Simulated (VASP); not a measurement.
# Which native defect does NbSi2 form most easily?, part 3 of 7

Aim: formation energies of the vacancies and antisites of NbSi2, in the two limits of its composition. The start is a cell from a database of measured crystal structures.

VASP 6.6.1, plane waves and PAW; the level of theory is named at each step.

So far. Step 2 (Relaxing the host crystal): The run ended after 5 ionic steps, 0.088 eV below its first step, once forces and stress met EDIFFG = -0.03. Step 3 (The supercell without the defect): The host is treated as a metal, as its relaxation found a gap under 0.3 eV or none, and only the neutral defect is run.

**4. Reference Nb**

This step: LDA; plane waves and PAW (Nb_pv) (VASP 6.6.1).

System of this step: Nb. It takes space group Im-3m (No. 229, cubic). Conventional cell: a = 3.300 Å, b = 3.300 Å, c = 3.300 Å, α = 90.00°, β = 90.00°, γ = 90.00°. Nearest to Nb lie 8 Nb at 2.86 Å.

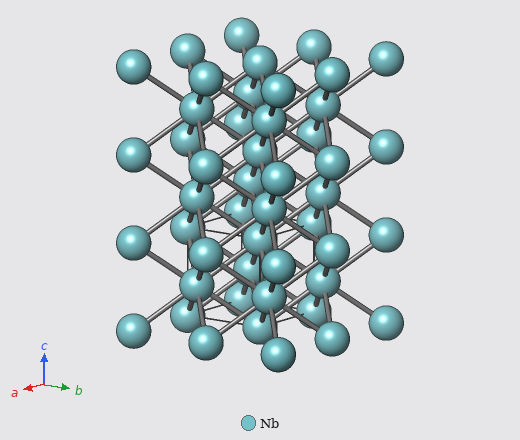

The cell of this step (niobium teal). 2×2×3 conventional cells are drawn. Some periodic images of atoms are drawn too.

The reference for Nb is its crystal, relaxed at the cutoff of the large cell.

File INCAR:

```
SYSTEM = Nb
PREC = Normal
ENCUT = 300
EDIFF = 1E-05
NELM = 120
ISMEAR = 1
SIGMA = 0.1
LREAL = Auto
ALGO = Fast
GGA = CA
NBANDS = 11
LASPH = .TRUE.
LORBIT = 11
LWAVE = .FALSE.
LCHARG = .FALSE.
KPAR = 8
IBRION = 2
NSW = 25
ISIF = 3
EDIFFG = -0.02
POTIM = 0.4
```

File POSCAR:

```
Nb
1.0
   -1.6500000000      1.6500000000      1.6500000000
    1.6500000000     -1.6500000000      1.6500000000
    1.6500000000      1.6500000000     -1.6500000000
Nb
1
Direct
    0.0000000000      0.0000000000      0.0000000000
```

File KPOINTS:

```
Automatic mesh
0
Gamma
11 11 11
0 0 0
```

The projector-augmented-wave data sets are Nb_pv (LDA family, release 64).

Run with:

```sh
> mpirun -np 8 vasp_std
```

What it wrote:

```text
[banner, memory and clock lines left out]
running    8 mpi-ranks, on    1 nodes
 distrk:  each k-point on    1 cores,    8 groups
 distr:  one band on    1 cores,    1 groups

 POSCAR found type information on POSCAR Nb
 POSCAR found :  1 types and       1 ions
|                                                                             |
|           W    W    AA    RRRRR   N    N  II  N    N   GGGG   !!!           |
|           W    W   A  A   R    R  NN   N  II  NN   N  G    G  !!!           |
|           W    W  A    A  R    R  N N  N  II  N N  N  G       !!!           |
|           W WW W  AAAAAA  RRRRR   N  N N  II  N  N N  G  GGG   !            |
|           WW  WW  A    A  R   R   N   NN  II  N   NN  G    G                |
|           W    W  A    A  R    R  N    N  II  N    N   GGGG   !!!           |
|                                                                             |
|     For optimal performance we recommend to set                             |
|       NCORE = 2 up to number-of-cores-per-socket                            |
|     NCORE specifies how many cores store one orbital (NPAR=cpu/NCORE).      |
|     This setting can greatly improve the performance of VASP for DFT.       |
|     The default, NCORE=1 might be grossly inefficient on modern             |
|     multi-core architectures or massively parallel machines. Do your        |
|     Unfortunately you need to use the default for GW and RPA                |
|     calculations (for HF NCORE is supported but not extensively tested      |
|     yet).                                                                   |
|                                                                             |

|                                                                             |
|               ----> ADVICE to this user running VASP <----                  |
|                                                                             |
|     You have a (more or less) 'small supercell' and for smaller cells       |
|     it is recommended to use the reciprocal-space projection scheme!        |
|     The real-space optimization is not efficient for small cells and it     |
|     is also less accurate ...                                               |
|     Therefore, set LREAL=.FALSE. in the INCAR file.                         |
|                                                                             |

 LDA part: xc-table for (Slater(with rela. corr.)+CA(PZ))
 , standard interpolation
 POSCAR, INCAR and KPOINTS ok, starting setup
 FFT: planning ... GRIDC
 FFT: planning ... GRID_SOFT
 FFT: planning ... GRID
 WAVECAR not read
 entering main loop
       N       E                     dE             d eps       ncg     rms          rms(c)
DAV:   1     0.363151856564E+02    0.36315E+02   -0.46568E+03  1424   0.664E+02
DAV:   2    -0.108994257017E+02   -0.47215E+02   -0.44945E+02  1259   0.214E+02
DAV:   3    -0.116797657853E+02   -0.78034E+00   -0.76798E+00  1495   0.280E+01
DAV:   4    -0.116853249741E+02   -0.55592E-02   -0.55556E-02  1351   0.229E+00
DAV:   5    -0.116853595624E+02   -0.34588E-04   -0.34587E-04  1423   0.191E-01    0.182E+01
RMM:   6    -0.112282411463E+02    0.45712E+00   -0.32965E-01  1232   0.621E+00    0.723E+00
RMM:   7    -0.111275950088E+02    0.10065E+00   -0.40308E-01  1278   0.502E+00    0.706E-01
RMM:   8    -0.111268985599E+02    0.69645E-03   -0.21383E-02  1233   0.193E+00    0.123E+00
RMM:   9    -0.111282889431E+02   -0.13904E-02   -0.10202E-02  1242   0.842E-01    0.181E+00
RMM:  10    -0.111257225238E+02    0.25664E-02   -0.50046E-03  1232   0.963E-01    0.332E-01
RMM:  11    -0.111257645339E+02   -0.42010E-04   -0.44722E-04  1232   0.211E-01    0.198E-01
RMM:  12    -0.111257692207E+02   -0.46868E-05   -0.23473E-05   983   0.605E-02
   1 F= -.11125769E+02 E0= -.11125269E+02  d E =-.111258E+02
 curvature:   0.00 expect dE= 0.000E+00 dE for cont linesearch  0.000E+00
 trial: gam= 0.00000 g(F)=  0.138E-62 g(S)=  0.498E-01 ort = 0.000E+00 (trialstep = 0.100E+01)
 search vector abs. value=  0.498E-01
 bond charge predicted
       N       E                     dE             d eps       ncg     rms          rms(c)
DAV:   1    -0.115366263970E+02   -0.41086E+00   -0.89084E+00  1244   0.376E+01    0.843E+00
RMM:   2    -0.111693948792E+02    0.36723E+00   -0.31625E-01  1232   0.670E+00    0.155E+00
RMM:   3    -0.111100917922E+02    0.59303E-01   -0.22204E-01  1236   0.429E+00    0.175E+00
RMM:   4    -0.111140206092E+02   -0.39288E-02   -0.30309E-02  1234   0.192E+00    0.820E-01
RMM:   5    -0.111155338047E+02   -0.15132E-02   -0.15838E-02  1252   0.121E+00    0.767E-01
RMM:   6    -0.111150274229E+02    0.50638E-03   -0.23647E-03  1232   0.674E-01    0.195E-01
RMM:   7    -0.111150704044E+02   -0.42981E-04   -0.50897E-04  1229   0.201E-01    0.133E-01
RMM:   8    -0.111150800906E+02   -0.96862E-05   -0.45652E-05  1100   0.894E-02
   2 F= -.11115080E+02 E0= -.11115261E+02  d E =0.106891E-01
[...]
3 F= -.11136264E+02 E0= -.11136092E+02  d E =-.104952E-01
 curvature:  -0.19 expect dE=-0.118E-04 dE for cont linesearch -0.118E-04
 ZBRENT: interpolating
 opt :   0.4179  next Energy=   -11.136277 (dE=-0.105E-01)
 bond charge predicted
       N       E                     dE             d eps       ncg     rms          rms(c)
DAV:   1    -0.111363670064E+02   -0.10314E-03   -0.19994E-03  1376   0.578E-01    0.843E-02
RMM:   2    -0.111362935549E+02    0.73452E-04   -0.69822E-05  1219   0.970E-02    0.216E-02
RMM:   3    -0.111362826333E+02    0.10922E-04   -0.43796E-05  1082   0.585E-02    0.305E-02
RMM:   4    -0.111362828778E+02   -0.24455E-06   -0.52048E-06   743   0.257E-02
   4 F= -.11136283E+02 E0= -.11136096E+02  d E =-.105137E-01
 curvature:  -0.21 expect dE=-0.409E-05 dE for cont linesearch -0.409E-05
 trial: gam= 0.00000 g(F)=  0.188E-62 g(S)=  0.196E-04 ort =-0.987E-03 (trialstep = 0.884E+00)
 search vector abs. value=  0.196E-04
 reached required accuracy - stopping structural energy minimisation
```

Elapsed: 1.8 s, on 8 MPI ranks of Intel Xeon 6975P-C (Granite Rapids), shared host; peak memory 0.79 GiB; 9.3 s of CPU time.

From OUTCAR (step 4):

```text
  LATTYP: Found a body centered cubic cell.
 ALAT       =     3.3000000000

 Subroutine GETGRP returns: Found 48 space group operations
 (whereof 48 operations were pure point group operations)

The static configuration has the point symmetry O_h .

 Found     56 irreducible k-points:

   k-points           NKPTS =     56   k-points in BZ     NKDIM =     56   number of bands    NBANDS=     11

   dimension x,y,z NGX =    12 NGY =   12 NGZ =   12
   dimension x,y,z NGXF=    24 NGYF=   24 NGZF=   24

   ENCUT  =  300.0 eV  22.05 Ry    4.70 a.u.   4.04  4.04  4.04*2*pi/ulx,y,z

   NELECT =      11.0000    total number of electrons

 E-fermi :   5.0608

 k-point     1 :       0.0000    0.0000    0.0000
  band No.  band energies     occupation
      1     -24.3080      2.00000
      2     -24.3080      2.00000
      3     -24.3080      2.00000
      4      -0.8778      2.00000
      5       5.4240     -0.00000
      6       5.4240     -0.00000
      7       5.4240     -0.00000
      8       8.4380      0.00000
      9       8.4380      0.00000
    ...

 k-point     2 :       0.0909    0.0000    0.0000
  band No.  band energies     occupation
      1     -24.4411      2.00000
      2     -24.3477      2.00000
      3     -24.3093      2.00000
      4      -0.5247      2.00000
      5       5.2127     -0.05361
      6       5.3721     -0.00010
      7       5.7731     -0.00000
      8       8.1454      0.00000
      9       8.4474      0.00000
    ...

  Total        0.0129953      0.0129953      0.0129953     -0.0000000     -0.0000000      0.0000000
  in kB        1.1963025      1.1963025      1.1963025     -0.0000000     -0.0000000      0.0000000
  external PRESSURE =       1.1963025 kB  Pullay stress =       0.0000000 kB

  energy-cutoff  :      300.00
  volume of cell :       17.40
      direct lattice vectors                 reciprocal lattice vectors
    -1.632544222  1.632544222  1.632544222     0.000000000  0.306270417  0.306270417
     1.632544222 -1.632544222  1.632544222     0.306270417  0.000000000  0.306270417
     1.632544222  1.632544222 -1.632544222     0.306270417  0.306270417  0.000000000

 POSITION                                       TOTAL-FORCE (eV/Angst)
 -----------------------------------------------------------------------------------
      0.00000     -0.00000      0.00000        -0.000000      0.000000      0.000000
 -----------------------------------------------------------------------------------
    total drift:                               -0.000000      0.000000      0.000000

  FREE ENERGIE OF THE ION-ELECTRON SYSTEM (eV)
  ---------------------------------------------------
  free  energy   TOTEN  =       -11.1362828778 eV

  energy  without entropy=      -11.1357233427  energy(sigma->0) =      -11.13609637

 total charge
# of ion       s       p       d       tot
------------------------------------------
    1        0.448   6.321   3.215   9.984

[... 1 part as in an earlier step ...]

[... 7 further parts left out ...]
```

CONTCAR:

```
Nb
   1.00000000000000
    -1.6325442215540886    1.6325442215540886    1.6325442215540886
     1.6325442215540886   -1.6325442215540886    1.6325442215540886
     1.6325442215540886    1.6325442215540886   -1.6325442215540886
  Nb
     1
Direct
     0.0000000000000000    0.0000000000000000    0.0000000000000000
```

The run keeps the 48 symmetry operations of its start, so it cannot find a distortion of lower symmetry.

Relaxation path:

```csv
step,energy less that of the first step (eV),largest force (eV/Å),pressure (GPa),volume (Å³)
1,0.0000,0.0000,-5.85,17.97
2,0.0107,0.0000,10.09,16.64
3,-0.0105,0.0000,0.21,17.38
4,-0.0105,0.0000,0.12,17.40
```

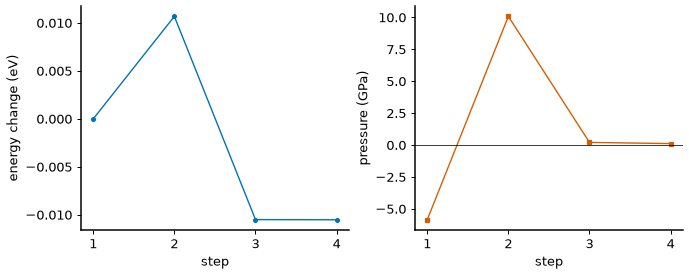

Energy and pressure along the relaxation.

```
conventional cell, symmetrised  before  after  change
                         a (Å)   3.300  3.265  -1.1 %
                         b (Å)   3.300  3.265  -1.1 %
                         c (Å)   3.300  3.265  -1.1 %
              volume (Å³/atom)   17.97  17.40  -3.1 %
```

The relaxed structure:

```cif
data_structure
_symmetry_space_group_name_H-M 'P 1'
_symmetry_Int_Tables_number 1
_cell_length_a 2.8276
_cell_length_b 2.8276
_cell_length_c 2.8276
_cell_angle_alpha 109.471
_cell_angle_beta 109.471
_cell_angle_gamma 109.471
_cell_volume 17.40
loop_
_atom_site_label
_atom_site_type_symbol
_atom_site_fract_x
_atom_site_fract_y
_atom_site_fract_z
_atom_site_occupancy
Nb1 Nb 0.00000 0.00000 0.00000 1
```

Numbers from this step:

| Property | Result |
| --- | --- |
| electronic steps | 32 |
| electrons | 11 |
| free energy (TOTEN) | -11.14 eV |
| energy at zero smearing | -11.14 eV |
| Fermi energy | 5.061 eV |

The run ended after 4 ionic steps, 0.011 eV below its first step, once forces and stress met EDIFFG = -0.02.

Energy at zero smearing: -11.13610 eV.

**5. Reference Si**

This step: LDA; plane waves and PAW (Si) (VASP 6.6.1).

System of this step: Si. The structure is cubic, space group Fd-3m (No. 227). Conventional cell: a = 5.430 Å, b = 5.430 Å, c = 5.430 Å, α = 90.00°, β = 90.00°, γ = 90.00°. Si has 4 Si at 2.35 Å nearest.

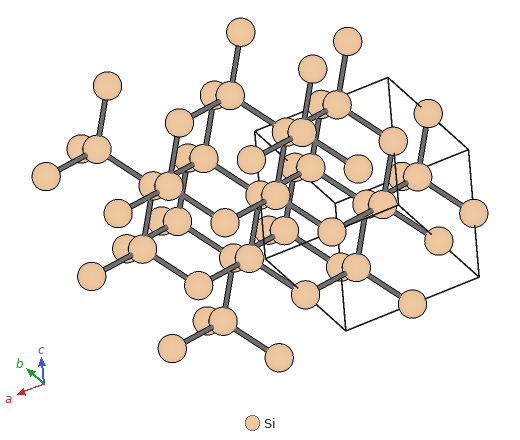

The cell of this step (silicon light orange). 2×2×1 conventional cells are drawn. Some periodic images of atoms are drawn too.

The reference for Si is its crystal, relaxed at the cutoff of the large cell.

File INCAR:

```
SYSTEM = Si
PREC = Normal
ENCUT = 300
EDIFF = 1E-05
NELM = 120
ISMEAR = 0
SIGMA = 0.1
LREAL = Auto
ALGO = Fast
GGA = CA
NBANDS = 10
LORBIT = 11
LWAVE = .FALSE.
LCHARG = .FALSE.
KPAR = 8
IBRION = 2
NSW = 25
ISIF = 3
EDIFFG = -0.02
POTIM = 0.4
```

File POSCAR:

```
Si
1.0
    0.0000000000      2.7150000000      2.7150000000
    2.7150000000      0.0000000000      2.7150000000
    2.7150000000      2.7150000000      0.0000000000
Si
2
Direct
    0.0000000000      0.0000000000      0.0000000000
    0.2500000000      0.2500000000      0.2500000000
```

File KPOINTS:

```
Automatic mesh
0
Gamma
9 9 9
0 0 0
```

The projector-augmented-wave data sets are Si (LDA family, release 64).

Run with:

```sh
> mpirun -np 8 vasp_std
```

What it wrote:

```text
[banner, memory and clock lines left out]
running    8 mpi-ranks, on    1 nodes
 distrk:  each k-point on    1 cores,    8 groups
 distr:  one band on    1 cores,    1 groups

 POSCAR found type information on POSCAR Si
 POSCAR found :  1 types and       2 ions
 [... a notice as in an earlier step ...]

 [... a notice as in an earlier step ...]

 LDA part: xc-table for (Slater(with rela. corr.)+CA(PZ))
 , standard interpolation
 POSCAR, INCAR and KPOINTS ok, starting setup
 FFT: planning ... GRIDC
 FFT: planning ... GRID_SOFT
 FFT: planning ... GRID
 WAVECAR not read
 entering main loop
       N       E                     dE             d eps       ncg     rms          rms(c)
DAV:   1     0.299667527755E+00    0.29967E+00   -0.24430E+03   700   0.401E+02
DAV:   2    -0.118508725292E+02   -0.12151E+02   -0.11640E+02  1018   0.690E+01
DAV:   3    -0.121706222727E+02   -0.31975E+00   -0.31897E+00   888   0.986E+00
DAV:   4    -0.121727944419E+02   -0.21722E-02   -0.21719E-02   886   0.977E-01
DAV:   5    -0.121728084043E+02   -0.13962E-04   -0.13962E-04   868   0.681E-02    0.510E+00
RMM:   6    -0.119934022976E+02    0.17941E+00   -0.59277E-02   700   0.121E+00    0.306E+00
RMM:   7    -0.119113003053E+02    0.82102E-01   -0.11943E-01   700   0.180E+00    0.247E-01
RMM:   8    -0.119117097814E+02   -0.40948E-03   -0.69650E-03   700   0.570E-01    0.879E-02
RMM:   9    -0.119117579990E+02   -0.48218E-04   -0.12896E-03   700   0.240E-01    0.872E-02
RMM:  10    -0.119117863144E+02   -0.28315E-04   -0.22325E-04   700   0.114E-01    0.388E-02
RMM:  11    -0.119117939458E+02   -0.76314E-05   -0.56702E-05   687   0.549E-02
   1 F= -.11911794E+02 E0= -.11911793E+02  d E =-.119118E+02
 curvature:   0.00 expect dE= 0.000E+00 dE for cont linesearch  0.000E+00
 trial: gam= 0.00000 g(F)=  0.982E-45 g(S)=  0.933E-02 ort = 0.000E+00 (trialstep = 0.100E+01)
 search vector abs. value=  0.933E-02
 bond charge predicted
       N       E                     dE             d eps       ncg     rms          rms(c)
DAV:   1    -0.119179867108E+02   -0.62004E-02   -0.11565E-01   802   0.158E+00    0.297E-01
RMM:   2    -0.119155458127E+02    0.24409E-02   -0.18105E-03   700   0.267E-01    0.177E-01
RMM:   3    -0.119144213863E+02    0.11244E-02   -0.15996E-03   700   0.215E-01    0.270E-02
RMM:   4    -0.119144270661E+02   -0.56798E-05   -0.13252E-04   700   0.864E-02    0.313E-02
RMM:   5    -0.119144252959E+02    0.17702E-05   -0.15063E-05   556   0.320E-02
   2 F= -.11914425E+02 E0= -.11914423E+02  d E =-.263135E-02
 trial-energy change:   -0.002631  1 .order   -0.002897   -0.009332    0.003537
 step:   0.6991(harm=  0.7252)  dis= 0.00000  next Energy=   -11.914965 (dE=-0.317E-02)
 bond charge predicted
       N       E                     dE             d eps       ncg     rms          rms(c)
DAV:   1    -0.119153244781E+02   -0.89741E-03   -0.10587E-02   780   0.474E-01    0.924E-02
RMM:   2    -0.119151040508E+02    0.22043E-03   -0.15742E-04   700   0.795E-02    0.559E-02
RMM:   3    -0.119150020944E+02    0.10196E-03   -0.14395E-04   700   0.643E-02    0.709E-03
RMM:   4    -0.119150025960E+02   -0.50153E-06   -0.11506E-05   538   0.254E-02
   3 F= -.11915003E+02 E0= -.11915001E+02  d E =-.320865E-02
 curvature:  -0.36 expect dE=-0.112E-06 dE for cont linesearch -0.112E-06
 trial: gam= 0.00000 g(F)=  0.291E-44 g(S)=  0.312E-06 ort =-0.540E-04 (trialstep = 0.940E+00)
 search vector abs. value=  0.312E-06
 reached required accuracy - stopping structural energy minimisation
```

The job ended after 1 s (8 MPI ranks; peak memory 0.79 GiB; 3.7 s of CPU time).

OUTCAR, selected parts (step 5):

```text
   k-points           NKPTS =     35   k-points in BZ     NKDIM =     35   number of bands    NBANDS=     10

   ENCUT  =  300.0 eV  22.05 Ry    4.70 a.u.   5.42  5.42  5.42*2*pi/ulx,y,z

   NELECT =       8.0000    total number of electrons

 E-fermi :   6.1633

 k-point     1 :       0.0000    0.0000    0.0000
  band No.  band energies     occupation
      1      -6.1306      2.00000
      2       5.9456      1.99793
      3       5.9456      1.99793
      4       5.9456      1.99793
      5       8.4786      0.00000
      6       8.4786      0.00000
      7       8.4786      0.00000
      8       9.3438      0.00000
      9      13.7114      0.00000
    ...

  Total        0.0023216      0.0023216      0.0023216     -0.0000000     -0.0000000      0.0000000
  in kB        0.0944556      0.0944556      0.0944556     -0.0000000     -0.0000000      0.0000000
  external PRESSURE =       0.0944556 kB  Pullay stress =       0.0000000 kB

 POSITION                                       TOTAL-FORCE (eV/Angst)
 -----------------------------------------------------------------------------------
      0.00000      0.00000      0.00000        -0.000000      0.000000      0.000000
      1.35015      1.35015      1.35015         0.000000     -0.000000     -0.000000
 -----------------------------------------------------------------------------------
    total drift:                                0.000000      0.000000      0.000000

  FREE ENERGIE OF THE ION-ELECTRON SYSTEM (eV)
  ---------------------------------------------------
  free  energy   TOTEN  =       -11.9150025960 eV

  energy  without entropy=      -11.9149984323  energy(sigma->0) =      -11.91500051

[... 1 part as in an earlier step ...]

[... 15 further parts left out ...]
```

CONTCAR:

```
Si
   1.00000000000000
    -0.0000000000000000    2.7002956032638790    2.7002956032638790
     2.7002956032638790    0.0000000000000000    2.7002956032638790
     2.7002956032638790    2.7002956032638790   -0.0000000000000000
  Si
     2
Direct
     0.0000000000000000    0.0000000000000000    0.0000000000000000
     0.2500000000000000    0.2500000000000000    0.2500000000000000
```

The gap is read on the k-mesh alone, so it is an upper bound where the band edges lie off the mesh.

Relaxation path:

```csv
step,energy less that of the first step (eV),largest force (eV/Å),pressure (GPa),volume (Å³)
1,0.0000,0.0000,-1.61,40.03
2,-0.0026,0.0000,0.62,39.10
3,-0.0032,0.0000,0.01,39.38
```

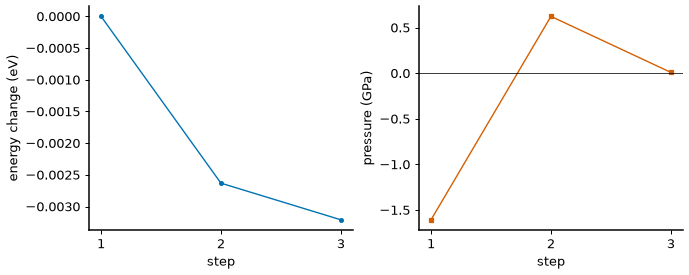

Energy and pressure along the relaxation.

```
conventional cell, symmetrised  before  after  change
                         a (Å)   5.430  5.401  -0.5 %
                         b (Å)   5.430  5.401  -0.5 %
                         c (Å)   5.430  5.401  -0.5 %
              volume (Å³/atom)   20.01  19.69  -1.6 %
```

The relaxed structure:

```xyz
2
Lattice="0.0000 2.7003 2.7003 2.7003 0.0000 2.7003 2.7003 2.7003 0.0000" Properties=species:S:1:pos:R:3 pbc="T T T"
Si    0.0000    0.0000    0.0000
Si    1.3501    1.3501    1.3501
```

This step gave:

```yaml
electronic_steps: 20
electrons: 8
free_energy_toten: -11.92 eV
fermi_energy: 6.163 eV
metallic: no
gap_on_the_k_mesh: 0.4497 eV
least_direct_gap_on_the_k_mesh: 2.533 eV
```

The run ended after 3 ionic steps, 0.003 eV below its first step, once forces and stress met EDIFFG = -0.02.

Energy at zero smearing: -11.91500 eV.

(Continued in part 4 of 7.)

[Lines on the potential files, build, host, timing and source positions are cut from VASP's logs without a mark.]

[Logs are printed without paths, hosts, clocks, repeated set-up lines and the standing remarks that a program may print on its own settings, such as how far it seeks lower states.]

[Hosts, paths, dates, database ids (printed as entryN), source tags and the programs' standing remarks are cut or masked in the printed files.]

[Runs that stopped without an error message from VASP are left out.]

[In band tables of VASP the shares of atoms and orbitals are scaled to a sum of 1 inside the atoms' spheres.]
